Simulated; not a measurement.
# Charge states of F_i in KAsF₆

An F interstitial, placed in a void with 4 neighbours (F_i) in KAsF₆ (R3̄), in a supercell of 64 atoms. The total energies were computed with LDA, at geometries from PBEsol. Formation energies are given with chemical potentials of the pure elements. For F this is the F-rich limit, where the defect costs the least; other conditions shift all charge states alike. Each straight piece belongs to one charge state, whose charge is the slope; dots mark the transition levels.

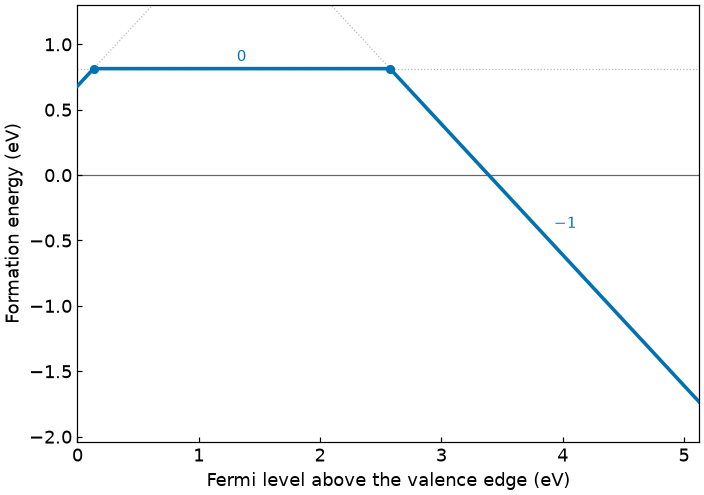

## Questions

1. Which charge state is the lowest with the Fermi level 2.1 eV above the valence edge, and what does the defect cost there?
2. Where is the level ε(0/−1)?

## Answers

1. 0, at 0.81 eV.
2. 2.58 eV above the valence edge, which is 2.55 eV below the conduction edge.

Levels within about 0.2 eV of a band edge can't be told from shallow ones in a cell of 64 atoms. Where a line runs below zero the crystal would take up the defect until the Fermi level has moved. Charge states from +1 to −1 were run. Only this site was run; in some charge states another one may be lower. The corrections for finite cell size reach 0.59 eV. The gap of 5.13 eV is that of LDA, which is as a rule too small; with a hybrid functional levels can move by an eV or more too. The host's structure is taken as given; whether KAsF₆ has it at room conditions isn't tested.

Measured cost of this study's runs, whether or not they are used above, all on 4 threads of Arm Neoverse V1, shared host:

| run | level | formula | atoms | charge | k-mesh | cutoff | wall time |
| --- | --- | --- | --- | --- | --- | --- | --- |
| SCF | LDA | K8As8F49 | 65 | -1 | 1×1×1 | 420 eV | 34 s |
| SCF and fields at the nuclei | LDA, spin-polarised | K8As8F49 | 65 | 0 | 1×1×1 | 420 eV | 83 s |
| SCF | LDA | K8As8F49 | 65 | +1 | 1×1×1 | 420 eV | 36 s |
| SCF and fields at the nuclei | LDA, spin-polarised | K8As8F49 | 65 | +1 | 1×1×1 | 420 eV | 91 s |
| SCF and bands | LDA | KAsF6 | 8 | 0 | 2×2×2 | 420 eV | 3.9 s |
| place-levels (post-processing) | LDA | K8As8F49 | 65 | 0 | – | – | 0.24 s |

Each time is that of one step. Some steps read the files of earlier runs, which need not all be listed here.
